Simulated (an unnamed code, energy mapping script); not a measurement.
# LaGdBr2O2 monolayer: energy mapping under LDA+U (4.5 eV)

Wanted: the magnetic order of LaGdBr2O2 monolayer, its couplings and an estimate of its ordering temperature, by LDA+U (4.5 eV).

Main program and level: unnamed code; LDA with U = 4.5 eV on Gd f, ortho-atomic projectors; plane waves, U on orthogonalised atomic orbitals unless named otherwise, collinear spin, no spin–orbit coupling.

### Step 1. The structure

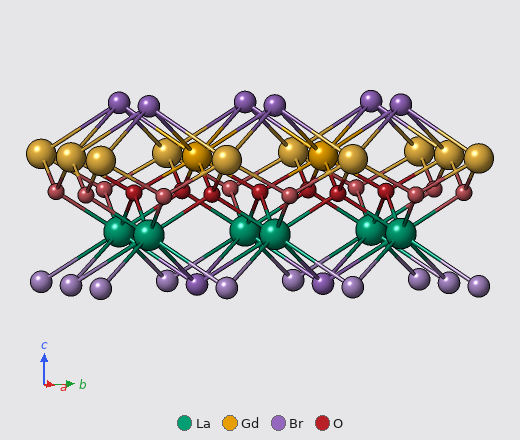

Start, viewed from the side, with the c axis up; lanthanum teal, gadolinium orange, bromine purple, oxygen red. 1×2×1 cells are drawn. Some periodic images of atoms are drawn too.

The cell holds 6 atoms: 1 La, 1 Gd, 2 Br and 2 O. Its edges and angles: a = 4.035 Å, b = 4.035 Å, c = 20.621 Å, α = 90.0°, β = 90.0°, γ = 90.0°. It derives from LaGdBr2O2. one layer cut from the bulk crystal, unrelaxed, 15 A of vacuum. Vacuum lies along c.

The cell comes from a database of computed structures, and need not be the one that the compound takes in experiment.

The U corrects the self-interaction that lets semilocal functionals spread d and f electrons too far. Its value here is typed, not computed.

### Step 2. Seed run in the crystal's own cell

A corrected shell can settle in several orbital fillings. One parallel run, with an occupation width a fifth wider than the orders use, therefore is to supply the occupation matrices. All orders start from them.

Contents of input.yaml:

```yaml
crystal:
  lattice:
    - [4.034636, 0.0, 0.0]
    - [0.0, 4.034636, 0.0]
    - [0.0, 0.0, 20.620559]
  atoms:
    - { symbol: La, position: [0.0, 0.0, 0.44147] }
    - { symbol: Gd, position: [0.5, 0.5, 0.557087], spin: 7.0 }
    - { symbol: Br, position: [0.5, 0.5, 0.363715] }
    - { symbol: O, position: [0.5, 0.0, 0.502741] }
    - { symbol: O, position: [0.0, 0.5, 0.502741] }
    - { symbol: Br, position: [0.0, 0.0, 0.636285] }
magnetization:
  spin_polarized: true
kpoints:
  mp_grid: { grid: [7, 7, 1] }
hamiltonian:
  xc: lda
  hubbard:
    sites: [{ species: Gd, l: f, u_eff: 4.5 }]
    projectors: ortho-atomic
scf:
  occupations: { method: fermi_dirac, width: 0.06 }
output:
  eigenvalues: true
```

Run with:

```
$ dft run input.yaml --threads 4 --pin off --max-ram 8192MiB --backend cpu --events-out ev --progress --plain --runs-dir out
```

Numbers of over 12 decimals in the logs are rounded to 6 here.

The program printed:

```text
Engine: dft, aarch64-unknown-linux-gnu
Pseudopotentials: kind: paw
Pseudopotential: La, paw, valence charge 11, recommended cutoff 420 eV (normal), La.paw
Pseudopotential: Gd, paw, valence charge 18, recommended cutoff 420 eV (normal), Gd.paw
Pseudopotential: Br, paw, valence charge 7, recommended cutoff 420 eV (normal), Br.paw
Pseudopotential: O, paw, valence charge 6, recommended cutoff 420 eV (normal), O.paw
Functional definition: SPW92
  exchange = slater_x
  correlation = pw_c
Crystal: 6 atoms, lattice volume = 335.667 Å³
Basis set: ecut = 420 eV, 6573 PW (Γ)
Bands: 38, of which v1, the nominal top of the filled ones, is band 28 counted from 1 (27 counted from 0)
Symmetry: 8 space group operations
Space group: P4mm (ITA 99), of the structure as read, at distance tolerance 6.9e-5 Å
Magnetic group: BNS 99.163 (UNI 823), of the structure as read, at distance tolerance 6.9e-5 Å
k-points: 10 of 49
Non-local potential: La, projectors of the file, l = 0: 3, l = 1: 2, l = 2: 2, l = 3: 3
Non-local potential: Gd, projectors of the file, l = 0: 3, l = 1: 2, l = 2: 2, l = 3: 3
Non-local potential: Br, projectors of the file, l = 0: 2, l = 1: 2, l = 2: 2
Non-local potential: O, projectors of the file, l = 0: 2, l = 1: 2, l = 2: 1
PAW form: soft (Blöchl's): semilocal exchange-correlation on the pseudo side does not see the compensation charge
PAW frozen core: La, regenerated for the run's functional, and the local potential with it (the file was generated under x = pbe(κ = 0.804, μ = 0.219515), c = pbe(β = 0.066725))
PAW frozen core: Gd, regenerated for the run's functional, and the local potential with it (the file was generated under x = pbe(κ = 0.804, μ = 0.219515), c = pbe(β = 0.066725))
PAW frozen core: Br, regenerated for the run's functional, and the local potential with it (the file was generated under x = pbe(κ = 0.804, μ = 0.219515), c = pbe(β = 0.066725))
PAW frozen core: O, regenerated for the run's functional, and the local potential with it (the file was generated under x = pbe(κ = 0.804, μ = 0.219515), c = pbe(β = 0.066725))
PAW one-centre angular grid: La, 590 points (default); XC on 64 Gauss nodes
PAW one-centre angular grid: Gd, 590 points (default); XC on 64 Gauss nodes
PAW one-centre angular grid: Br, 110 points (default); XC on 64 Gauss nodes
PAW one-centre angular grid: O, 110 points (default); XC on 64 Gauss nodes
Initial density: superposition of atomic densities (neutral atoms: chi_scale 0, normalization atom)
Starting moments: Σ|m| = 7 μB on 1 of 6 sites
Initial wavefunctions: pseudopotential atomic-orbital guess
Functional: x = slater, c = lda
[...]
SCF iter   8: F=—  HF=-21713.488289 eV  |F-HF|=—  |Δ(HF+E_count)|=   1.98e-6  Δρ=8.59e-6 (↑8.59e-6 ↓7.74e-6)  dr2=7.68e-7  dr2_m=2.54e-8  M=7.000 μB ∫|m|=7.103 μB  β_m=0.68  ethr=2.22e-8  ⟨swp⟩=2.5  Hψ=1350  notcnv=0  defer=57
SCF iter   9: F=—  HF=-21713.488290 eV  |F-HF|=—  |Δ(HF+E_count)|=   2.97e-7  Δρ=3.01e-6 (↑3.01e-6 ↓2.43e-6)  dr2=1.04e-7  dr2_m=4.63e-9  M=7.000 μB ∫|m|=7.103 μB  β_m=0.75  ethr=1.40e-9  ⟨swp⟩=2.2  Hψ=1285  notcnv=0  defer=57
iter 10 did not close the SCF: its close was put off for the exchange–correlation potential of the local minority spin (scf_convergence_deferred on its scf_iter line)
SCF iter  10: F=-21713.488290 eV  HF=-21713.488290 eV  |F-HF|=4.81e-9  |Δ(HF+E_count)|=   2.80e-8  Δρ=6.56e-7 (↑5.13e-7 ↓6.56e-7)  dr2=6.62e-9  dr2_m=2.99e-10  M=7.000 μB ∫|m|=7.103 μB  β_m=0.74  ethr=1.82e-10  ⟨swp⟩=13.6  Hψ=4155  notcnv=0
SCF iter  11: F=-21713.488290 eV  HF=-21713.488290 eV  |F-HF|=5.09e-11  |Δ(HF+E_count)|=  7.64e-10  Δρ=2.05e-7 (↑1.57e-7 ↓2.05e-7)  dr2=2.09e-10  dr2_m=4.48e-11  M=7.000 μB ∫|m|=7.103 μB  ethr=1.20e-11  ⟨swp⟩=1.4  Hψ=2115  notcnv=0
SCF 1 converged in 11 iterations: F = -21713.488290 eV  dr2 = 2.09e-10
[...]
SCF converged after 11 iterations
Magnetization: 7.0000 μB (31.0000 up, 24.0000 down)
Absolute magnetization: 7.1029 μB (∫|ρ↑−ρ↓|, with the PAW one-centre terms)
Spin contamination: 0.0077 ħ² per cell (⟨S²⟩ above its minimum at these occupations)
Per-site moments (μB) at R_I (Å): [(0.00024369, 0.981876), (6.850144, 0.951921), (0.000233474, 1.349946), (-0.014419, 0.951921), (-0.014419, 0.951921), (-0.013835, 1.356001)]
Free energy (F): -21713.488290 eV
Harris-Foulkes:  -21713.488290 eV  (|F-HF|=5.09e-11)
Internal energy: -21713.488290 eV  (E = F + TS)
E sigma→0 (E₀):  -21713.488290 eV
Fermi energy:    0.140786 eV
--- Per-component energies (eV) ---
  E_band       = -624.500523
  E_kinetic    = 1210.125549
  E_local      = -33070.478278  (includes V_loc(G=0)·N_el)
  E_nonlocal   = 636.964404
  E_hartree    = 15842.823245
  E_xc         = -1038.475493
  E_vxc        = -797.780657  (∫ρ·V_xc dr)
  E_hubbard    = 0.176660  (on-site DFT+U / exact-exchange correction)
  E_vhub       = -15.536490  (the Hubbard potential's part of the band-sum identity)
  E_paw        = -16105.060744  (= ΣΔE_a)
  E_vpaw       = -273.446639  (= ΣTr[D̂ρ^β])
  E_aug_tail   = 0.004952  (compensation charges beyond the density's cutoff)
  E_ewald      = 10808.222800
  E_core_change = 2.208615  (= ΣΔE_core)
  E_smearing   = -0.000000  (= −TS)
  E_closure    = -0.000000  (closes the sum)
  Σ components = -21713.488290   (vs F -21713.488290, Δ=0.00e0)
--- Band table (eV; the first three rows and the last of 20) ---
  k-point 0 ↑: bands = [... 24 lower, -3.0537, -3.0537, -2.3258, -2.3258, -1.9725, -1.8574, -1.8574, 1.9975, ... 6 higher]
  k-point 1 ↑: bands = [... 24 lower, -3.1655, -2.9406, -2.6059, -2.3976, -2.1379, -1.9234, -1.8880, 2.1853, ... 6 higher]
  k-point 2 ↑: bands = [... 24 lower, -3.4284, -3.3078, -2.8851, -2.5479, -2.1817, -1.9715, -1.9344, 2.4547, ... 6 higher]
  k-point 9 ↓: bands = [... 24 lower, 2.6033, 2.6306, 2.6330, 2.6954, 2.6959, 2.7481, 2.8138, 2.8545, ... 6 higher]
Occupation matrices written to <dir>
```

Elapsed: 12 s, on 4 threads of Arm Neoverse V1, shared host; peak memory 0.78 GiB; 44 s of CPU time.

Numbers from this step:

| Item | Value |
| --- | --- |
| final state | ferromagnetic |
| electrons in the corrected shells | 7.062 e |
| largest moment | 6.85 μB |

### Step 3. Run 1 (parallel; cell A, 12 atoms)

Each cell gets its own parallel run on the same mesh, so that most of the mesh error cancels in the differences.

Contents of input.yaml:

```yaml
crystal:
  lattice:
    - [4.034636, 0.0, 0.0]
    - [0.0, 8.069272, 0.0]
    - [0.0, 0.0, 20.620559]
  atoms:
    - { symbol: La, position: [0.0, 0.0, 0.44147] }
    - { symbol: La, position: [0.0, 0.5, 0.44147] }
    - { symbol: Gd, position: [0.5, 0.25, 0.557087], spin: 7.0 }
    - { symbol: Gd, position: [0.5, 0.75, 0.557087], spin: 7.0 }
    - { symbol: Br, position: [0.5, 0.25, 0.363715] }
    - { symbol: Br, position: [0.5, 0.75, 0.363715] }
    - { symbol: O, position: [0.5, 0.0, 0.502741] }
    - { symbol: O, position: [0.5, 0.5, 0.502741] }
    - { symbol: O, position: [0.0, 0.25, 0.502741] }
    - { symbol: O, position: [0.0, 0.75, 0.502741] }
    - { symbol: Br, position: [0.0, 0.0, 0.636285] }
    - { symbol: Br, position: [0.0, 0.5, 0.636285] }
magnetization:
  spin_polarized: true
kpoints:
  mp_grid: { grid: [7, 4, 1] }
hamiltonian:
  xc: lda
  hubbard:
    sites:
      - { species: Gd, l: f, u_eff: 4.5 }
      - { site: 2, l: f, u_eff: 4.5, starting_ns: [{ spin: up, occupation_matrix: gd2_major }, { spin: down, occupation_matrix: gd2_minor }] }
      - { site: 3, l: f, u_eff: 4.5, starting_ns: [{ spin: up, occupation_matrix: gd2_major }, { spin: down, occupation_matrix: gd2_minor }] }
    projectors: ortho-atomic
    occupation_matrices:
      gd2_major:
        matrix:
          - [0.999, 0.0, 0.0, 0.0, 0.0, 0.0, 0.0]
          - [0.0, 0.999, 0.0, 0.0, 0.0, 0.0, 0.0]
          - [0.0, 0.0, 0.999, 0.0, 0.0, 0.0, 0.0]
          - [0.0, 0.0, 0.0, 0.998, 0.0, 0.0, 0.0]
          - [0.0, 0.0, 0.0, 0.0, 0.999, 0.0, 0.0]
          - [0.0, 0.0, 0.0, 0.0, 0.0, 0.999, 0.0]
          - [0.0, 0.0, 0.0, 0.0, 0.0, 0.0, 0.999]
      gd2_minor:
        matrix:
          - [0.008, 0.0, 0.0, 0.0, 0.0, 0.0, 0.0]
          - [0.0, 0.006, 0.0, 0.0, 0.0, -0.002, 0.0]
          - [0.0, 0.0, 0.006, 0.0, 0.0, 0.0, 0.002]
          - [0.0, 0.0, 0.0, 0.018, 0.0, 0.0, 0.0]
          - [0.0, 0.0, 0.0, 0.0, 0.01, 0.0, 0.0]
          - [0.0, -0.002, 0.0, 0.0, 0.0, 0.012, 0.0]
          - [0.0, 0.0, 0.002, 0.0, 0.0, 0.0, 0.012]
scf:
  occupations: { method: fermi_dirac, width: 0.05 }
output:
  eigenvalues: true
```

The program printed:

```text
[...]
Crystal: 12 atoms, lattice volume = 671.335 Å³
Basis set: ecut = 420 eV, 13119 PW (Γ)
Bands: 75, of which v1, the nominal top of the filled ones, is band 55 counted from 1 (54 counted from 0)
Symmetry: 8 space group operations
[...]
k-points: 12 of 28
[...]
Starting moments: Σ|m| = 14 μB on 2 of 12 sites
[...]
SCF iter   1: F=—  HF=-43439.562120 eV  |F-HF|=—  |Δ(HF+E_count)|=         —  Δρ=3.89e-2 (↑3.31e-2 ↓3.89e-2)  dr2=4.67e1  dr2_m=8.15e-1  M=14.000 μB ∫|m|=14.139 μB  β_m=1.00  ethr=3.10e-3  ⟨swp⟩=10.0  Hψ=8707  notcnv=0
[...]
SCF iter   4: F=—  HF=-43426.960289 eV  |F-HF|=—  |Δ(HF+E_count)|=   3.23e-1  Δρ=1.88e-3 (↑1.88e-3 ↓1.77e-3)  dr2=1.17e-1  dr2_m=2.53e-4  M=14.000 μB ∫|m|=14.211 μB  β_m=0.30  ethr=9.03e-4  ⟨swp⟩=7.7  Hψ=5076  notcnv=0  defer=236
[...]
spin-set hold released at iteration 4 (site moments contracting): the magnetisation degrees of freedom join the quasi-Newton model from the next iteration; the mixer history was flushed
SCF iter   5: F=—  HF=-43426.958942 eV  |F-HF|=—  |Δ(HF+E_count)|=   1.35e-3  Δρ=1.11e-3 (↑1.11e-3 ↓1.10e-3)  dr2=2.31e-2  dr2_m=1.99e-4  M=14.000 μB ∫|m|=14.209 μB  β_m=0.54  ethr=1.06e-4  ⟨swp⟩=5.0  Hψ=3164  notcnv=0  defer=239
[...]
SCF iter  14: F=-43426.976634 eV  HF=-43426.976634 eV  |F-HF|=3.02e-8  |Δ(HF+E_count)|=   6.83e-9  Δρ=1.12e-6 (↑1.12e-6 ↓1.10e-6)  dr2=3.17e-8  dr2_m=5.25e-12  M=14.000 μB ∫|m|=14.206 μB  ethr=3.27e-12  ⟨swp⟩=1.8  Hψ=5560  notcnv=0
SCF 1 converged in 14 iterations: F = -43426.976634 eV  dr2 = 3.17e-8
[...]
SCF converged after 14 iterations
an eigenvalue changed by more than its tolerance at an iteration that met the thresholds in force, so the SCF went on 2 times, its first undamped step at iteration 13: the last check found none over its tolerance
Magnetization: 14.0000 μB (62.0000 up, 48.0000 down)
Absolute magnetization: 14.2058 μB (∫|ρ↑−ρ↓|, with the PAW one-centre terms)
[...]
Per-site moments (μB) at R_I (Å): [(0.000243913, 0.981876), (0.000243913, 0.981876), (6.850144, 0.951921), (6.850144, 0.951921), (0.000233346, 1.349946), (0.000233346, 1.349946), (-0.014421, 0.951921), (-0.014421, 0.951921), (-0.014420, 0.951921), (-0.014420, 0.951921), (-0.013836, 1.356001), (-0.013836, 1.356001)]
Free energy (F): -43426.976634 eV
[...]
Internal energy: -43426.976634 eV  (E = F + TS)
E sigma→0 (E₀):  -43426.976634 eV
Fermi energy:    0.126876 eV
[...]
--- Specified on-site occupations, and those of the state reported ---
  electrons in the specified blocks: 14.1280 specified, 14.1243 found
  site 3 (l=f) ↓: largest change of an orbital's occupation 0.0005; electrons 0.0720 specified, 0.0708 found; spectral distance 0.0009
[...]
site 2 (l=f) ↑: largest change of an orbital's occupation 0.0003; electrons 6.9920 specified, 6.9914 found; spectral distance 0.0005
[...]
--- Band table (eV; the first three rows and the last of 24) ---
  k-point 0 ↑: bands = [... 51 lower, -2.7636, -2.7153, -2.6610, -2.4491, -2.3258, -2.3258, -2.2253, -1.9725, ... 16 higher]
  k-point 1 ↑: bands = [... 51 lower, -2.9210, -2.8331, -2.6218, -2.5644, -2.3817, -2.2287, -2.0950, -2.0779, ... 16 higher]
  k-point 2 ↑: bands = [... 51 lower, -3.2714, -2.8473, -2.8473, -2.5107, -2.5107, -2.1921, -2.1921, -1.9472, ... 16 higher]
  k-point 11 ↓: bands = [... 51 lower, 2.6166, 2.6236, 2.6236, 2.6720, 2.6720, 2.7077, 2.7077, 2.7229, ... 16 higher]
Occupation matrices written to <dir>
```

It took 76 s on 4 threads; peak memory 2.1 GiB.

Spin moment in the sphere by atom:

```csv
atom,spin moment in the sphere (μB)
La1,0.00
La2,0.00
Gd3,6.85
Gd4,6.85
Br5,0.00
Br6,0.00
O7,-0.01
O8,-0.01
O9,-0.01
O10,-0.01
Br11,-0.01
Br12,-0.01
```

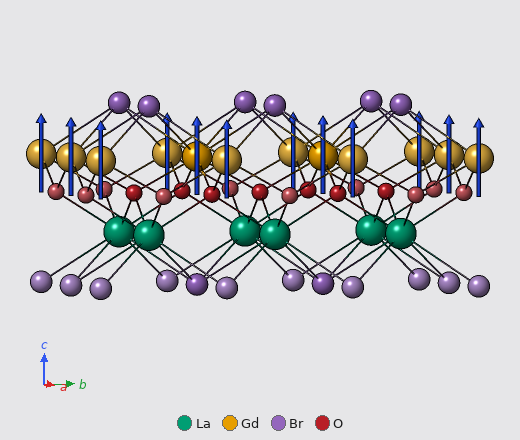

Spin moment in the sphere as arrows, the longest 6.85 μB. Up and down stand for the sign. Arrows give size and sign along the axis of quantisation, drawn up and down the page. Some periodic images of atoms are drawn too.

The run ends ferromagnetic.

### Step 4. Compensated +− start in cell A (12 atoms)

This order reverses 2 of the 4 neighbours at 4.04 Å and 4 of the 4 neighbours at 5.71 Å, counted for an average magnetic atom.

Edit input.yaml of step 3 so:

```diff
@@ -9,3 +9,3 @@
     - { symbol: Gd, position: [0.5, 0.25, 0.557087], spin: 7.0 }
-    - { symbol: Gd, position: [0.5, 0.75, 0.557087], spin: 7.0 }
+    - { symbol: Gd, position: [0.5, 0.75, 0.557087], spin: -7.0 }
     - { symbol: Br, position: [0.5, 0.25, 0.363715] }
@@ -28,3 +28,3 @@
       - { site: 2, l: f, u_eff: 4.5, starting_ns: [{ spin: up, occupation_matrix: gd2_major }, { spin: down, occupation_matrix: gd2_minor }] }
-      - { site: 3, l: f, u_eff: 4.5, starting_ns: [{ spin: up, occupation_matrix: gd2_major }, { spin: down, occupation_matrix: gd2_minor }] }
+      - { site: 3, l: f, u_eff: 4.5, starting_ns: [{ spin: up, occupation_matrix: gd2_minor }, { spin: down, occupation_matrix: gd2_major }] }
     projectors: ortho-atomic
```

The program printed:

```text
[...]
Crystal: 12 atoms, lattice volume = 671.335 Å³
Basis set: ecut = 420 eV, 13119 PW (Γ)
Bands: 75, of which v1, the nominal top of the filled ones, is band 55 counted from 1 (54 counted from 0)
Symmetry: 4 space group operations
[...]
k-points: 12 of 28
[...]
Starting moments: Σ|m| = 14 μB on 2 of 12 sites
Starting magnetic order: antiferromagnet; a translation exchanges its spin sublattices: spin-degenerate at every k-point
[...]
SCF iter   1: F=—  HF=-43439.551720 eV  |F-HF|=—  |Δ(HF+E_count)|=         —  Δρ=3.61e-2 (↑3.61e-2 ↓3.61e-2)  dr2=4.67e1  dr2_m=8.12e-1  M=0.000 μB ∫|m|=14.122 μB  β_m=1.00  ethr=3.10e-3  ⟨swp⟩=10.2  Hψ=4377  notcnv=0
[...]
SCF iter  14: F=-43426.977562 eV  HF=-43426.977562 eV  |F-HF|=3.33e-8  |Δ(HF+E_count)|=   7.90e-9  Δρ=1.15e-6 (↑1.15e-6 ↓1.15e-6)  dr2=3.41e-8  dr2_m=3.71e-11  M=0.000 μB ∫|m|=14.187 μB  ethr=3.86e-12  ⟨swp⟩=2.0  Hψ=2912  notcnv=0
SCF 1 converged in 14 iterations: F = -43426.977562 eV  dr2 = 3.41e-8
[...]
SCF converged after 14 iterations
[...]
Magnetization: 0.0000 μB (55.0000 up, 55.0000 down)
Absolute magnetization: 14.1881 μB (∫|ρ↑−ρ↓|, with the PAW one-centre terms)
[...]
Per-site moments (μB) at R_I (Å): [(3.629519056345997e-16, 0.981876), (-2.2152160984978215e-16, 0.981876), (6.850721, 0.951921), (-6.850721, 0.951921), (0.000504248, 1.349946), (-0.000504248, 1.349946), (-3.688575830729192e-17, 0.951921), (-1.0050446421930296e-16, 0.951921), (-0.014386, 0.951921), (0.014386, 0.951921), (1.9250895883581785e-16, 1.356001), (-4.090482296156395e-16, 1.356001)]
Free energy (F): -43426.977562 eV
[...]
Internal energy: -43426.977562 eV  (E = F + TS)
E sigma→0 (E₀):  -43426.977562 eV
Fermi energy:    0.126219 eV
[...]
--- Specified on-site occupations, and those of the state reported ---
  electrons in the specified blocks: 14.1280 specified, 14.1244 found
[...]
--- Band table (eV; the first three rows and the last of 24) ---
  k-point 0 ↑: bands = [... 51 lower, -2.0007, -1.9931, -1.8650, -1.8641, 2.0039, 2.4251, 2.5100, 2.5209, ... 16 higher]
  k-point 1 ↑: bands = [... 51 lower, -2.0835, -1.9831, -1.9455, -1.8887, 2.1508, 2.5011, 2.5434, 2.6051, ... 16 higher]
  k-point 2 ↑: bands = [... 51 lower, -1.9785, -1.9550, -1.9495, -1.9214, 2.3935, 2.3936, 2.5761, 2.6440, ... 16 higher]
  k-point 11 ↓: bands = [... 51 lower, -2.4335, -2.3435, -2.0475, -2.0161, 2.5970, 2.6001, 2.6251, 2.6507, ... 16 higher]
Occupation matrices written to <dir>
```

Elapsed: 42 s, on 4 threads; peak memory 2 GiB; 2.6 min of CPU time.

Spin moment in the sphere by atom:

```csv
atom,spin moment in the sphere (μB)
La1,0.00
La2,0.00
Gd3,6.85
Gd4,-6.85
Br5,0.00
Br6,0.00
O7,0.00
O8,0.00
O9,-0.01
O10,0.01
Br11,0.00
Br12,0.00
```

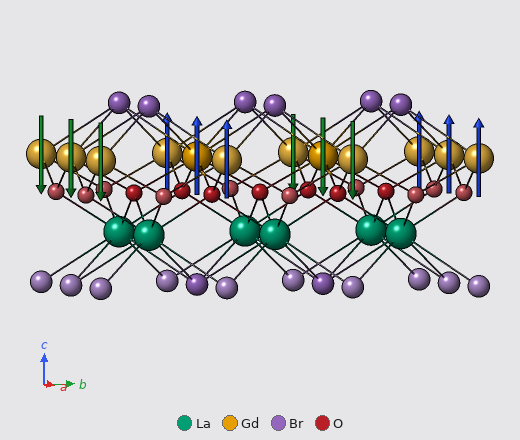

Spin moment in the sphere as arrows, the longest 6.85 μB. Up and down stand for the sign. Arrows give size and sign along the axis of quantisation, drawn up and down the page. The two directions have two colours. Some periodic images of atoms are drawn too.

The run ends antiferromagnetic, 0.46 meV a magnetic atom below the parallel order of its cell.

(Part 1 of 2 ends here.)

[Logs and program files are shortened in this print: banners, set-up blocks, solver, clock and traceback lines can be left out without a mark of their own.]

[Logs are printed without paths, hosts, clocks, repeated set-up lines and the standing remarks that a program may print on its own settings, such as how far it seeks lower states.]

[Hosts, paths, dates, database ids (printed as entryN), source tags and the programs' standing remarks are cut or masked in the printed files.]

[Where a cell is said to come from a database of computed structures, the database is the Materials Project.]
